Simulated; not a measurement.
# Optical response of a layer of ZrSeS (model structure)

Wanted: the polarisability per area and the absorbance of a ZrSeS (model structure) sheet. The structure is a model built here, which may or may not match a known phase.

Calculated with an electronic-structure code; DFT, PBE, plane-wave PAW, default files, scalar-relativistic, independent-particle optical response without local fields.

## Step 1: The structure

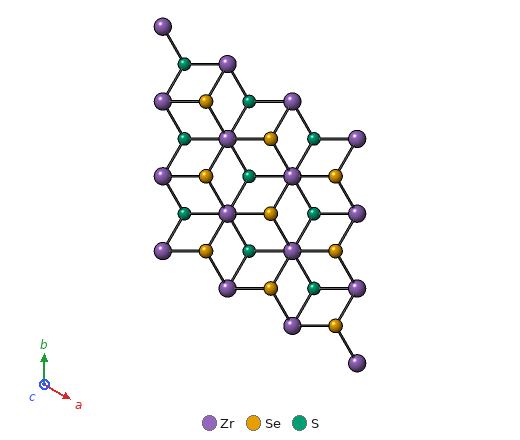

The cell as given, from above (zirconium purple, selenium orange, sulfur teal). 3×3×1 cells are drawn. Some periodic images of atoms are drawn too.

The cell holds 3 atoms: 1 Zr, 1 Se and 1 S. Cell: a = 3.611 Å, b = 3.611 Å, c = 29.845 Å, α = 90.0°, β = 90.0°, γ = 120.0°. All Ti replaced by Zr in a single layer of TiSeS. Vacuum lies along c. The height across the vacuum is the one that the program set for its solve, not the one typed.

Coordinates:

```cif
data_structure
_symmetry_space_group_name_H-M 'P 1'
_symmetry_Int_Tables_number 1
_cell_length_a 3.6106
_cell_length_b 3.6106
_cell_length_c 29.8454
_cell_angle_alpha 90.000
_cell_angle_beta 90.000
_cell_angle_gamma 120.000
_cell_volume 336.95
loop_
_atom_site_label
_atom_site_type_symbol
_atom_site_fract_x
_atom_site_fract_y
_atom_site_fract_z
_atom_site_occupancy
Zr1 Zr 0.00000 0.00000 0.31246 1
Se2 Se 0.66667 0.33333 0.36761 1
S3 S 0.33333 0.66667 0.26633 1
```

## Step 2: Relaxation

Spectra hang on bond lengths, so the cell is first brought to its minimum.

This step: DFT, PBE, plane-wave PAW, default files, scalar-relativistic, relaxation.

input.yaml

```yaml
crystal:
  lattice:
    - [3.61058387, 0.0, 0.0]
    - [-1.80529194, 3.12685736, 0.0]
    - [0.0, 0.0, 18.92030911]
  atoms:
    - { symbol: Zr, position: [0.0, 0.0, 0.49288607] }
    - { symbol: Se, position: [0.66666667, 0.33333333, 0.57988003] }
    - { symbol: S, position: [0.33333333, 0.66666667, 0.42011997] }
  periodic: [true, true, false]
kpoints:
  mp_grid: { grid: [7, 7, 1] }
scf:
  occupations: { method: fermi_dirac, width: 0.05 }
hamiltonian:
  xc: pbe
  pseudopotentials: { kind: paw }
output:
  forces: true
  stress: true
relax:
  f_tol: 0.02
  max_steps: 50
  cell: {}
```

Run with:

```bash
$ dft run input.yaml --threads 4 --pin off --max-ram 8192MiB --backend cpu --events-out ev --progress --plain --runs-dir out
```

Numbers of over 12 decimals in the logs are rounded to 6 here.

Log:

```text
Warning: crystal.periodic: the lattice vector that does not repeat stood 0.000° off the slab's normal, 18.920 Å along it as the deck builds it. The run solves the slab on a vector along the normal, 29.845 Å long, with every atom where it was (on the deck's vector they left 15.90 Å outside them, and the widest stretch free of ions among them is 1.65 Å). A fractional position that the run reports is one of the run's ce [...]
crystal.periodic: the lattice vector that does not repeat stood 0.000° off the slab's normal, 18.920 Å along it as the deck builds it. The run solves the slab on a vector along the normal, 29.845 Å long, with every atom where it was (on the deck's vector they left 15.90 Å outside them, and the widest stretch free of ions among them is 1.65 Å). A fractional position that the run reports is one of the run's cell, which [...]
Engine: dft, x86_64-unknown-linux-gnu
Pseudopotentials: kind: paw
Pseudopotential: Zr, paw, valence charge 12, recommended cutoff 420 eV (normal), Zr.paw
Pseudopotential: Se, paw, valence charge 16, recommended cutoff 420 eV (normal), Se.paw
Pseudopotential: S, paw, valence charge 6, recommended cutoff 420 eV (normal), S.paw
Functional definition: PBE
  parameter kappa = 0.804
  parameter beta = 0.066725
  exchange = pbe_x(kappa = kappa, mu = beta*pi^2/3)
  correlation = pbe_c(beta = beta)
Crystal: 3 atoms, lattice volume = 336.948 Å³
Basis set: ecut = 420 eV, 6519 PW (Γ), exchange–correlation on 50×50×400 points (8 copies of the dense FFT grid, shifted against one another)
Bands: 21, of which v1, the nominal top of the filled ones, is band 17 counted from 1 (16 counted from 0)
Symmetry: 6 space group operations
Space group: P3m1 (ITA 156), of the structure as read, at distance tolerance 7.0e-5 Å
k-points: 8 of 49 (time reversal used)
Non-local potential: Zr, projectors of the file, l = 0: 3, l = 1: 2, l = 2: 2, l = 3: 2
Non-local potential: Se, projectors of the file, l = 0: 2, l = 1: 2, l = 2: 3, l = 3: 1
Non-local potential: S, projectors of the file, l = 0: 2, l = 1: 2, l = 2: 2
PAW form: soft (Blöchl's): semilocal exchange-correlation on the pseudo side does not see the compensation charge
PAW one-centre angular grid: Zr, 590 points (default); XC on 64 Gauss nodes
PAW one-centre angular grid: Se, 590 points (default); XC on 64 Gauss nodes
PAW one-centre angular grid: S, 110 points (default); XC on 64 Gauss nodes
Initial density: superposition of atomic densities (neutral atoms: chi_scale 0, normalization atom), corrected by the library's trained network
Initial wavefunctions: pseudopotential atomic-orbital guess
Functional: x = pbe(κ = 0.804, μ = 0.219515), c = pbe(β = 0.066725)
SCF iter   1: F=—  HF=-10559.224380 eV  |F-HF|=—  |Δ(HF+E_count)|=         —  Δρ=1.07e-3  dr2=3.43e-2  ethr=1.77e-3  ⟨swp⟩=12.2  Hψ=1253  notcnv=0
preconditioner: auto → none  [insulator: Δε(μ)=0.502 eV  Ē_g=7.877 eV  σ=0.050 eV  W_gap=0.98  n_scr=16 (ndim 8)  ℏωp=8.1 eV  f_vac=0.773  D(μ)=0.04/eV (n_scr^D=0)  ε∞_Penn≈2.1]
SCF iter   2: F=—  HF=-10559.270505 eV  |F-HF|=—  |Δ(HF+E_count)|=   4.61e-2  Δρ=3.42e-3  dr2=5.16e-1  ethr=1.01e-4  ⟨swp⟩=4.5  Hψ=453  notcnv=0
preconditioner: auto → LDOS  [insulator: Δε(μ)=0.310 eV  Ē_g=7.860 eV  σ=0.050 eV  W_gap=0.90  n_scr=16 (ndim 8)  ℏωp=8.1 eV  f_vac=0.773  D(μ)=0.23/eV (n_scr^D=2)  ε∞_Penn≈2.1  β→1.0]
SCF iter   3: F=—  HF=-10559.221996 eV  |F-HF|=—  |Δ(HF+E_count)|=   4.85e-2  Δρ=4.85e-4  dr2=1.99e-3  ethr=1.01e-4  ⟨swp⟩=4.6  Hψ=387  notcnv=0
SCF iter   4: F=—  HF=-10559.221531 eV  |F-HF|=—  |Δ(HF+E_count)|=   4.64e-4  Δρ=1.11e-4  dr2=1.07e-4  ethr=5.85e-6  ⟨swp⟩=3.0  Hψ=347  notcnv=0
SCF iter   5: F=—  HF=-10559.221583 eV  |F-HF|=—  |Δ(HF+E_count)|=   5.20e-5  Δρ=6.25e-5  dr2=6.26e-5  ethr=3.15e-7  ⟨swp⟩=3.1  Hψ=336  notcnv=0
SCF iter   6: F=—  HF=-10559.221540 eV  |F-HF|=—  |Δ(HF+E_count)|=   4.31e-5  Δρ=1.68e-5  dr2=1.45e-6  ethr=1.84e-7  ⟨swp⟩=2.6  Hψ=244  notcnv=0
SCF iter   7: F=—  HF=-10559.221541 eV  |F-HF|=—  |Δ(HF+E_count)|=   4.40e-7  Δρ=6.31e-6  dr2=3.89e-7  ethr=4.27e-9  ⟨swp⟩=3.5  Hψ=398  notcnv=0
SCF iter   8: F=-10559.221541 eV  HF=-10559.221541 eV  |F-HF|=1.10e-8  |Δ(HF+E_count)|=   5.02e-8  Δρ=1.33e-6  dr2=1.59e-8  ethr=2.94e-10  ⟨swp⟩=5.0  Hψ=870  notcnv=0
SCF 1 converged in 8 iterations: F = -10559.221541 eV  dr2 = 1.59e-8
  greatest PAW one-centre occupation: 1.000 electrons in one spin orbital (limit 2), on the Se atom at site 1 (counted from 0), in its partial waves of l = 2
relax step   1: F+E_penalty+E_count = -10559.22154081 eV  Δ(F+E_penalty+E_count) = +0.000e0 eV  max|allowed force component| = 8.375e-1 eV/Å  Δτ_max = 0.0000 Å  P = +5.239 N/m  Ω = 336.948 Å³  fix = [c, alpha, beta]  reactions: c +0.000 N/m  (8 SCF iters, dr2 threshold 1.00e-7 eV, accepted)
Crystal: 3 atoms, lattice volume = 360.221 Å³
Basis set: ecut = 420 eV, 7107 PW (Γ), exchange–correlation on 50×50×400 points (8 copies of the dense FFT grid, shifted against one another)
Initial density: handed on by an earlier stage of this run
Initial wavefunctions: those handed on with the density
iter 1 solved again at ethr=8.10e-4 eV; its pass at ethr=3.10e-3 eV (dr2=2.75e-1 eV) is discarded
SCF iter   1: F=—  HF=-10559.355095 eV  |F-HF|=—  |Δ(HF+E_count)|=         —  Δρ=3.80e-3  dr2=2.80e-1  ethr=8.10e-4  ⟨swp⟩=2.0  Hψ=1238  notcnv=0
preconditioner: auto → none  [insulator: Δε(μ)=0.660 eV  Ē_g=7.519 eV  σ=0.050 eV  W_gap=1.00  n_scr=16 (ndim 8)  ℏωp=7.8 eV  f_vac=0.770  D(μ)=0.01/eV (n_scr^D=0)  ε∞_Penn≈2.1]
SCF iter   2: F=—  HF=-10559.471298 eV  |F-HF|=—  |Δ(HF+E_count)|=   1.16e-1  Δρ=8.04e-3  dr2=1.39e0  ethr=8.10e-4  ⟨swp⟩=4.4  Hψ=383  notcnv=0  recentre
preconditioner: auto → LDOS  [insulator: Δε(μ)=0.143 eV  Ē_g=7.110 eV  σ=0.050 eV  W_gap=0.57  n_scr=16 (ndim 8)  ℏωp=7.8 eV  f_vac=0.769  D(μ)=0.83/eV (n_scr^D=6)  ε∞_Penn≈2.2  β→1.0]
SCF iter   3: F=—  HF=-10559.309333 eV  |F-HF|=—  |Δ(HF+E_count)|=   1.62e-1  Δρ=1.10e-3  dr2=1.90e-2  ethr=8.10e-4  ⟨swp⟩=3.6  Hψ=367  notcnv=0
SCF iter   4: F=—  HF=-10559.306066 eV  |F-HF|=—  |Δ(HF+E_count)|=   3.27e-3  Δρ=2.18e-4  dr2=2.02e-4  ethr=5.58e-5  ⟨swp⟩=2.8  Hψ=321  notcnv=0
SCF iter   5: F=—  HF=-10559.306085 eV  |F-HF|=—  |Δ(HF+E_count)|=   1.87e-5  Δρ=1.21e-4  dr2=3.20e-4  ethr=5.93e-7  ⟨swp⟩=3.2  Hψ=361  notcnv=0
SCF iter   6: F=—  HF=-10559.306058 eV  |F-HF|=—  |Δ(HF+E_count)|=   2.67e-5  Δρ=4.15e-5  dr2=1.11e-5  ethr=5.93e-7  ⟨swp⟩=2.5  Hψ=216  notcnv=0
SCF iter   7: F=—  HF=-10559.306056 eV  |F-HF|=—  |Δ(HF+E_count)|=   1.93e-6  Δρ=1.21e-5  dr2=2.73e-6  ethr=3.27e-8  ⟨swp⟩=3.4  Hψ=318  notcnv=0
[...]
Crystal: 3 atoms, lattice volume = 367.195 Å³
Basis set: ecut = 420 eV, 7215 PW (Γ), exchange–correlation on 50×50×400 points (8 copies of the dense FFT grid, shifted against one another)
iter 1 solved again at ethr=6.31e-5 eV; its pass at ethr=3.10e-3 eV (dr2=2.14e-2 eV) is discarded
SCF iter   1: F=—  HF=-10559.354461 eV  |F-HF|=—  |Δ(HF+E_count)|=         —  Δρ=1.73e-3  dr2=2.56e-2  ethr=6.31e-5  ⟨swp⟩=2.5  Hψ=1293  notcnv=0
preconditioner: auto → none  [insulator: Δε(μ)=0.815 eV  Ē_g=7.439 eV  σ=0.050 eV  W_gap=1.00  n_scr=16 (ndim 8)  ℏωp=7.8 eV  f_vac=0.776  D(μ)=0.00/eV (n_scr^D=0)  ε∞_Penn≈2.1]
SCF iter   2: F=—  HF=-10559.359493 eV  |F-HF|=—  |Δ(HF+E_count)|=   5.03e-3  Δρ=1.83e-3  dr2=6.77e-2  ethr=6.31e-5  ⟨swp⟩=3.9  Hψ=330  notcnv=0  recentre
SCF iter   3: F=—  HF=-10559.351244 eV  |F-HF|=—  |Δ(HF+E_count)|=   8.25e-3  Δρ=9.35e-4  dr2=1.28e-2  ethr=6.31e-5  ⟨swp⟩=3.6  Hψ=314  notcnv=0  defer=1
SCF iter   4: F=—  HF=-10559.349972 eV  |F-HF|=—  |Δ(HF+E_count)|=   1.27e-3  Δρ=5.66e-4  dr2=2.14e-3  ethr=3.75e-5  ⟨swp⟩=2.5  Hψ=255  notcnv=0
SCF iter   5: F=—  HF=-10559.349766 eV  |F-HF|=—  |Δ(HF+E_count)|=   2.06e-4  Δρ=1.73e-4  dr2=5.66e-5  ethr=6.30e-6  ⟨swp⟩=2.4  Hψ=237  notcnv=0
SCF iter   6: F=—  HF=-10559.349712 eV  |F-HF|=—  |Δ(HF+E_count)|=   5.35e-5  Δρ=4.16e-5  dr2=1.66e-5  ethr=1.67e-7  ⟨swp⟩=3.4  Hψ=361  notcnv=0
SCF iter   7: F=-10559.349711 eV  HF=-10559.349711 eV  |F-HF|=3.00e-8  |Δ(HF+E_count)|=   1.21e-6  Δρ=9.89e-6  dr2=2.13e-7  ethr=8.82e-10  ⟨swp⟩=6.2  Hψ=947  notcnv=0
SCF 3 converged in 7 iterations: F = -10559.349711 eV  dr2 = 2.13e-7
relax step   3: F+E_penalty+E_count = -10559.34971079 eV  Δ(F+E_penalty+E_count) = -4.365e-2 eV  max|allowed force component| = 8.722e-2 eV/Å  Δτ_max = 0.0939 Å  P = -0.403 N/m  Ω = 367.195 Å³  energy of the carried Pulay correction = -7.045e-4 eV  fix = [c, alpha, beta]  reactions: c -0.000 N/m  (7 SCF iters, dr2 threshold 3.00e-7 eV, accepted)
[...]
relax step   4: F+E_penalty+E_count = -10559.35307779 eV  Δ(F+E_penalty+E_count) = -3.367e-3 eV  max|allowed force component| = 2.598e-2 eV/Å  Δτ_max = 0.0171 Å  P = -0.041 N/m  Ω = 362.811 Å³  energy of the carried Pulay correction = -6.062e-4 eV  fix = [c, alpha, beta]  reactions: c -0.000 N/m  (7 SCF iters, dr2 threshold 3.00e-7 eV, accepted)
[...]
relax step   5: F+E_penalty+E_count = -10559.35314644 eV  Δ(F+E_penalty+E_count) = -6.865e-5 eV  max|allowed force component| = 4.745e-3 eV/Å  Δτ_max = 0.0023 Å  P = +0.006 N/m  Ω = 362.279 Å³  energy of the carried Pulay correction = -5.942e-4 eV  fix = [c, alpha, beta]  reactions: c +0.000 N/m  (6 SCF iters, dr2 threshold 4.22e-8 eV, accepted)
Basis set: ecut = 420 eV, 7131 PW (Γ), exchange–correlation on 54×54×400 points (8 copies of the dense FFT grid, shifted against one another)
Initial wavefunctions: pseudopotential atomic-orbital guess (no wavefunctions were taken with the density)
iter 1 solved again at ethr=9.16e-8 eV; its pass at ethr=3.10e-3 eV (dr2=3.11e-5 eV) is discarded
SCF iter   1: F=—  HF=-10559.344112 eV  |F-HF|=—  |Δ(HF+E_count)|=         —  Δρ=2.96e-4  dr2=8.51e-6  ethr=9.16e-8  ⟨swp⟩=5.9  Hψ=1888  notcnv=0
preconditioner: auto → none  [insulator: Δε(μ)=0.773 eV  Ē_g=7.505 eV  σ=0.050 eV  W_gap=1.00  n_scr=16 (ndim 8)  ℏωp=7.8 eV  f_vac=0.773  D(μ)=0.00/eV (n_scr^D=0)  ε∞_Penn≈2.1]
SCF iter   2: F=—  HF=-10559.350430 eV  |F-HF|=—  |Δ(HF+E_count)|=   6.32e-3  Δρ=1.48e-4  dr2=2.90e-6  ethr=2.50e-8  ⟨swp⟩=3.2  Hψ=293  notcnv=0
SCF iter   3: F=—  HF=-10559.353088 eV  |F-HF|=—  |Δ(HF+E_count)|=   2.66e-3  Δρ=5.94e-5  dr2=1.74e-5  ethr=8.54e-9  ⟨swp⟩=4.1  Hψ=335  notcnv=0  recentre
SCF iter   4: F=—  HF=-10559.353513 eV  |F-HF|=—  |Δ(HF+E_count)|=   4.25e-4  Δρ=3.31e-5  dr2=3.53e-6  ethr=8.54e-9  ⟨swp⟩=2.4  Hψ=222  notcnv=0
SCF iter   5: F=—  HF=-10559.353781 eV  |F-HF|=—  |Δ(HF+E_count)|=   2.69e-4  Δρ=6.19e-6  dr2=3.97e-8  ethr=8.54e-9  ⟨swp⟩=2.5  Hψ=217  notcnv=0
SCF iter   6: F=—  HF=-10559.353801 eV  |F-HF|=—  |Δ(HF+E_count)|=   1.97e-5  Δρ=1.94e-6  dr2=3.95e-8  ethr=1.17e-10  ⟨swp⟩=4.0  Hψ=371  notcnv=0
SCF iter   7: F=—  HF=-10559.353802 eV  |F-HF|=—  |Δ(HF+E_count)|=   1.08e-6  Δρ=7.19e-7  dr2=2.02e-9  ethr=1.16e-10  ⟨swp⟩=2.0  Hψ=220  notcnv=0
SCF iter   8: F=—  HF=-10559.353802 eV  |F-HF|=—  |Δ(HF+E_count)|=   3.45e-7  Δρ=1.51e-7  dr2=2.50e-10  ethr=5.94e-12  ⟨swp⟩=4.4  Hψ=404  notcnv=0
SCF iter   9: F=—  HF=-10559.353802 eV  |F-HF|=—  |Δ(HF+E_count)|=   2.82e-8  Δρ=5.58e-8  dr2=3.09e-11  ethr=1.00e-12  ⟨swp⟩=3.0  Hψ=260  notcnv=0
SCF iter  10: F=-10559.353802 eV  HF=-10559.353802 eV  |F-HF|=6.91e-11  |Δ(HF+E_count)|=   2.26e-9  Δρ=8.60e-9  dr2=2.16e-13  ethr=1.00e-12  ⟨swp⟩=9.0  Hψ=979  notcnv=0
SCF 6 converged in 10 iterations: F = -10559.353802 eV  dr2 = 2.16e-13
relax step   6: F+E_penalty+E_count = -10559.35380237 eV  Δ(F+E_penalty+E_count) = -6.559e-4 eV  max|allowed force component| = 4.821e-3 eV/Å  Δτ_max = 0.0000 Å  P = +0.009 N/m  Ω = 362.279 Å³  fix = [c, alpha, beta]  reactions: c +0.000 N/m  stress off target by 8.79e-3 N/m on what of the cell is left free  SCF on the basis re-selected at this cell (its energy is not comparable with the rows above)  (10 SCF iters)
basis re-selected at this cell: Δ(F+E_penalty+E_count) = -6.559e-4 eV, ΔP = +0.003 N/m vs the last step (what re-selecting the basis moved, of the pressure what is left beyond the Pulay correction that the steps carried, after the strain that the cell walked since its last selection, with what the two solves' SCF thresholds leave and, on support functions, any second-order correction that the steps lacked; it is no measure of the basis error at this ecutwfc). The dense FFT grid was sized anew with the basis: this SCF ran on 27×27×200 points, the steps before it on 25×25×200, so part of this shift can come from that change (see relax.cell in the input reference). [rest of the remark cut]
SCF converged after 10 iterations
Free energy (F): -10559.353802 eV
Harris-Foulkes:  -10559.353802 eV  (|F-HF|=6.91e-11)
Internal energy: -10559.353748 eV  (E = F + TS)
E sigma→0 (E₀):  -10559.353775 eV
Entropy (-TS):   -0.000055 eV (-0.018 meV/atom)
Fermi energy:    -5.512618 eV
--- Per-component energies (eV) ---
  E_band       = -1004.011202
  E_kinetic    = 557.394015
  E_local      = -55218.026791  (includes V_loc(G=0)·N_el)
  E_nonlocal   = -489.772025
  E_hartree    = 27194.163705
  E_xc         = -363.556205
  E_vxc        = -377.132920  (∫ρ·V_xc dr)
  E_paw        = -5464.554095  (= ΣΔE_a)
  E_vpaw       = 135.199656  (= ΣTr[D̂ρ^β])
  E_aug_tail   = -0.000569  (compensation charges beyond the density's cutoff)
  E_ewald      = 23224.998218
  E_smearing   = -0.000055  (= −TS)
  E_closure    = 0.000000  (closes the sum)
  Σ components = -10559.353802   (vs F -10559.353802, Δ=0.00e0)
--- Forces (eV/Å), atoms counted from 1 ---
  atom   1  Zr     0.00000000     0.00000000     0.00482050
  atom   2  Se     0.00000000    -0.00000000    -0.00214381
  atom   3  S     -0.00000000     0.00000000    -0.00267681
  max |Σ_I F_I| component: 1.18e-7 eV/Å
--- 2D stress c σ (N/m, compression-positive) ---
        0.008786       0.000000       0.000000
        0.000000       0.008786       0.000000
        0.000000       0.000000       0.000000
  P = ½ c Tr σ = 0.0088 N/m
--- Relaxed structure (5 steps of the walk, 5 accepted, 1 SCFs on fresh bases) ---
  F+E_penalty+E_count = -10559.35380237 eV   max|allowed force component| = 4.821e-3 eV/Å   (the final SCF, on the basis selected at the relaxed cell)
  cell:  # Å, volume = 362.2790 Å³
    - [3.743841, 2.9932937239908534e-9, 0]
    - [-1.871921, 3.242261, 0]
    - [0, 0, 29.845419]
  atoms:
    - { symbol: Zr, position: [-2.181969206100178e-19, -1.0909846030501033e-19, 0.312668] }
    - { symbol: Se, position: [0.666667, 0.333333, 0.367515] }
    - { symbol: S, position: [0.333333, 0.666667, 0.266223] }
```

Wall time 4 s (4 threads of AMD EPYC 9R45, shared host); peak memory 0.68 GiB.

With the open boundary the program solves in a cell lengthened to 29.8 Å along the normal; volumes below are of that cell.

Relaxation path:

```csv
step,energy less that of the first step (eV),largest force component (eV/Å),volume (Å³)
1,0.0000,0.8375,336.95
2,-0.0845,0.8452,360.22
3,-0.1282,0.0872,367.20
4,-0.1315,0.0260,362.81
5,-0.1316,0.0047,362.28
6*,-0.1323,0.0048,362.28
```

Relaxation steps marked * repeat the geometry before them on a plane-wave basis chosen anew for their cell, so energy and pressure can jump there.

Forces are held to the 6 operations that the run works with; a distortion that breaks them can't arise in this run.

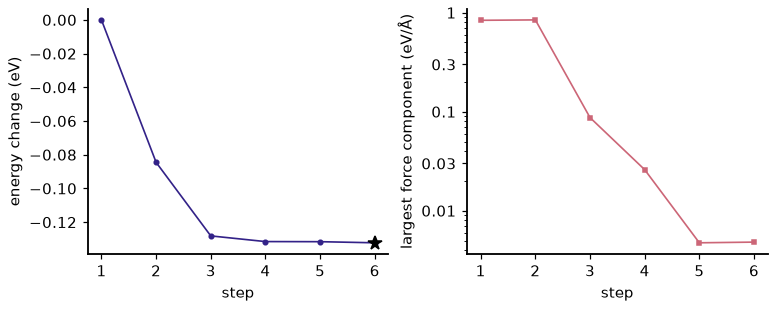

Energy and largest force along the relaxation. Stars mark steps on a basis chosen anew.

```csv
cell as run,before,after,change
a (Å),3.611,3.744,+3.7 %
b (Å),3.611,3.744,+3.7 %
```

The relaxed structure:

```
Zr Se S
1.0
     3.74384    0.00000    0.00000
    -1.87192    3.24226    0.00000
     0.00000    0.00000   29.84542
Zr Se S
1 1 1
Direct
  0.00000 0.00000 0.31267
  0.66667 0.33333 0.36751
  0.33333 0.66667 0.26622
```

The relaxation ends with a largest force component of 0.0048 eV/Å.

[end of part 1 of 2]

[Logs are printed without paths, hosts, clocks, repeated set-up lines and the standing remarks that a program may print on its own settings, such as how far it seeks lower states.]

[Hosts, paths, dates, database ids (printed as entryN), source tags and the programs' standing remarks are cut or masked in the printed files.]
